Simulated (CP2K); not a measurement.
# NaCl: 6 runs along one coordinate

System: NaCl (2 atoms in the cell).
Method: Kohn-Sham DFT of a periodic cell, PBEsol, GTH-PBE with UZH-TZVP basis, no spin polarisation (CP2K 2026.2).

The 6 runs differ only in the geometry, by an even scaling of the cell at fixed fractional positions. The structure derives from a Materials Project entry.

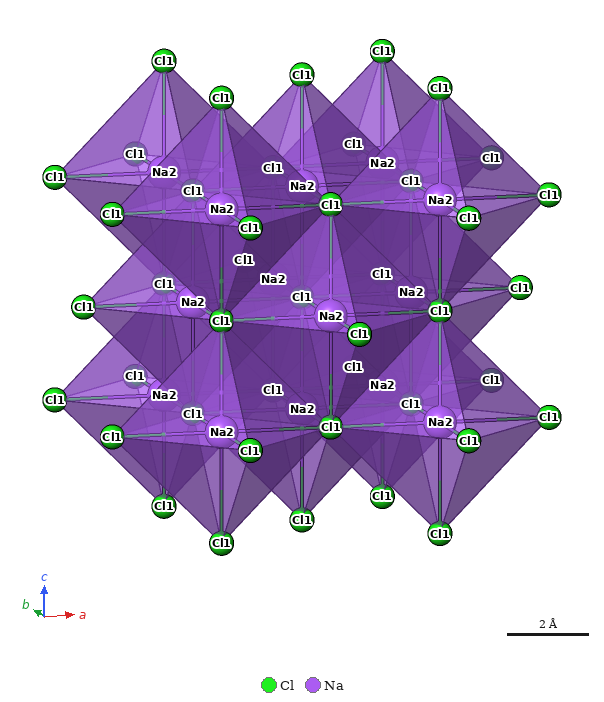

Figure 1. The structure of run 4 (polyhedral view of the cell 4 times as large as that of the calculation, set on its symmetry axes, seen slightly off an axis; polyhedra are completed across the faces of the cell; atoms are numbered from 1 in the order of the input).

**Input of run 4**
```
&GLOBAL
  PROJECT nacl_eos
  RUN_TYPE ENERGY_FORCE
  PRINT_LEVEL LOW
&END GLOBAL
&FORCE_EVAL
  METHOD QS
  STRESS_TENSOR ANALYTICAL
  &DFT
    BASIS_SET_FILE_NAME BASIS_MOLOPT_UZH
    POTENTIAL_FILE_NAME POTENTIAL_UZH
    WFN_RESTART_FILE_NAME previous-RESTART.kp
    &MGRID
      CUTOFF 1350
      REL_CUTOFF 60
      NGRIDS 5
    &END MGRID
    &QS
      METHOD GPW
      EPS_DEFAULT 1.0E-10
    &END QS
    &KPOINTS
      SCHEME MONKHORST-PACK 8 8 8
      GAMMA_CENTERED T
      SYMMETRY T
      SYMMETRY_BACKEND SPGLIB
    &END KPOINTS
    &SCF
      SCF_GUESS RESTART
      EPS_SCF 1.0E-6
      MAX_SCF 100
      ADDED_MOS 10
      CHOLESKY OFF
      EPS_EIGVAL 1.0E-7
      &DIAGONALIZATION ON
        ALGORITHM STANDARD
      &END DIAGONALIZATION
      &MIXING ON
        METHOD BROYDEN_MIXING
        ALPHA 0.4
        BETA 1.5
        NBUFFER 8
      &END MIXING
      &SMEAR ON
        METHOD FERMI_DIRAC
        ELECTRONIC_TEMPERATURE [K] 580.226
      &END SMEAR
    &END SCF
    &XC
      &XC_FUNCTIONAL
        &GGA_X_PBE_SOL
        &END GGA_X_PBE_SOL
        &GGA_C_PBE_SOL
        &END GGA_C_PBE_SOL
      &END XC_FUNCTIONAL
    &END XC
    &PRINT
      &KPOINTS ON
      &END KPOINTS
      &MULLIKEN ON
      &END MULLIKEN
      &MO ON
        ENERGIES T
        OCCUPATION_NUMBERS T
        &EACH
          QS_SCF 0
        &END EACH
        ADD_LAST NUMERIC
      &END MO
    &END PRINT
  &END DFT
  &SUBSYS
    &CELL
      ABC 3.9775710850 3.9775710850 3.9775710850
      ALPHA_BETA_GAMMA 59.9999999992 60.0000000002 60.0000000002
      PERIODIC XYZ
    &END CELL
    &COORD
      SCALED
      Cl  0.5000000000 0.5000000000 0.5000000000
      Na  0.0000000000 0.0000000000 0.0000000000
    &END COORD
    &KIND Cl
      BASIS_SET TZVP-MOLOPT-PBE-GTH-q7
      POTENTIAL GTH-PBE-q7
    &END KIND
    &KIND Na
      BASIS_SET TZVP-MOLOPT-PBE-GTH-q9
      POTENTIAL GTH-PBE-q9
    &END KIND
    &PRINT
      &ATOMIC_COORDINATES ON
      &END ATOMIC_COORDINATES
      &CELL ON
      &END CELL
    &END PRINT
  &END SUBSYS
  &PRINT
    &FORCES ON
    &END FORCES
    &STRESS_TENSOR ON
    &END STRESS_TENSOR
  &END PRINT
&END FORCE_EVAL
```

Command:
```bash
OMP_NUM_THREADS=1 cp2k.psmp -i nacl_eos.inp -o nacl_eos.out
```

Lattice vectors (Å) and fractional positions of run 4:
```
   3.977571    0.000000    0.000000
   1.988786    3.444678    0.000000
   1.988786    1.148226    3.247673
Cl  0.500000  0.500000  0.500000
Na  0.000000  0.000000  0.000000
```

Run 2 has the same physical settings and fractional positions; its lattice vectors (Å) are:
```
   3.897998    0.000000    0.000000
   1.948999    3.375765    0.000000
   1.948999    1.125255    3.182702
```

**Results, with one run withheld**

```tsv
run	volume per atom (Å³)	free energy per atom, from the lowest run given (meV)	pressure (GPa)	gap on the mesh (eV)
1	20.504	15.62	2.83	5.24
2	20.940	?	?	?
3	21.376	4.29	1.39	5.07
4	22.249	0.00	0.23	4.92
5	22.685	0.05	−0.26	4.85
6	23.121	1.36	−0.70	4.78
```

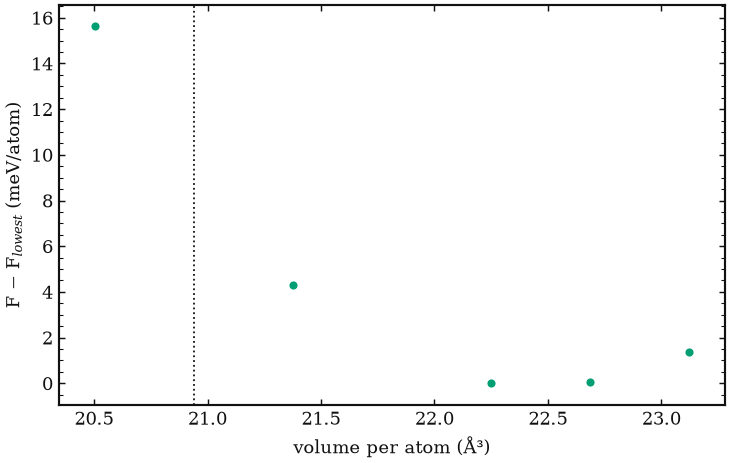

Figure 2. Free energy per atom of the runs given; the dotted line marks run 2.

Fit the runs given and predict run 2.

A cubic polynomial in V^(−2/3) (the Birch–Murnaghan form), fitted to the 5 runs given, misses them by under 0.01 meV per atom. With x = V^(−2/3) − 0.12755 Å⁻², it reads F = 0.7601 + 958.98 x + 2.5601e+05 x² + 6.6888e+05 x³ (meV per atom). At run 2 it gives 8.97 meV per atom, and the run itself gives 8.98. The slope of the fit gives a pressure −dF/dV of 2.07 GPa there, and the run prints 2.07 GPa. The fit has its minimum at 22.449 Å³ per atom, where V d²F/dV² gives 25.3 GPa: the bulk modulus at this level, since symmetry fixes the shape and the positions. The gap on the mesh goes, without turning, from 5.24 eV in run 1 to 4.78 eV in run 6; run 2 has 5.15 eV. These are gaps of this functional on this mesh, which can miss the band edges; they aren't the measured gap.

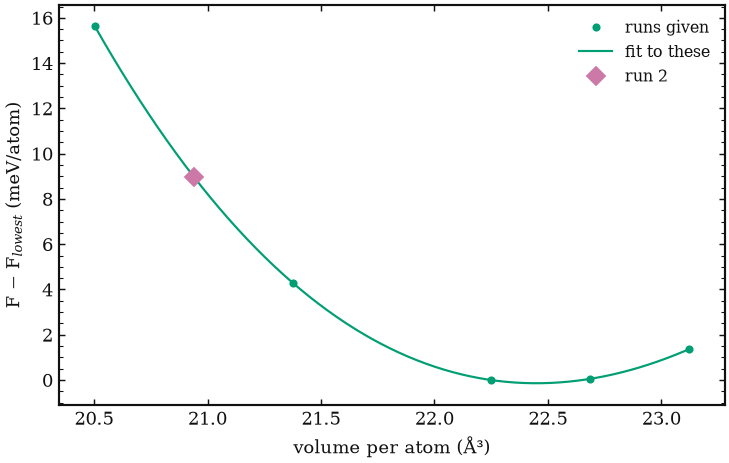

Figure 3. The fit and the withheld run.

**Some lines of the output (run 2)**
```
[...]
 MO| Band gap:            0.277243 a.u.          7.544158 eV
 MO| Band gap:            0.292039 a.u.          7.946774 eV
 MO| Band gap:            0.311448 a.u.          8.474926 eV
 MO| Band gap:            0.315863 a.u.          8.595066 eV
 MO| Band gap:            0.325793 a.u.          8.865275 eV
 MO| Band gap:            0.344100 a.u.          9.363448 eV
 MO| Band gap:            0.339510 a.u.          9.238526 eV
 MO| Band gap:            0.297323 a.u.          8.090561 eV
 MO| Band gap:            0.278702 a.u.          7.583862 eV
 MO| Band gap:            0.290811 a.u.          7.913378 eV
 MO| Band gap:            0.335970 a.u.          9.142202 eV
 MO| Band gap:            0.361800 a.u.          9.845076 eV
 MO| Band gap:            0.368398 a.u.         10.024623 eV
 MO| Band gap:            0.325372 a.u.          8.853828 eV
```

Run times: 6 timed runs behind this (PBEsol single point; inputs of 2 atoms) needed 17 to 22 s of wall time each (median 20 s), on one thread of Arm Neoverse V2. The hosts were shared with other jobs.
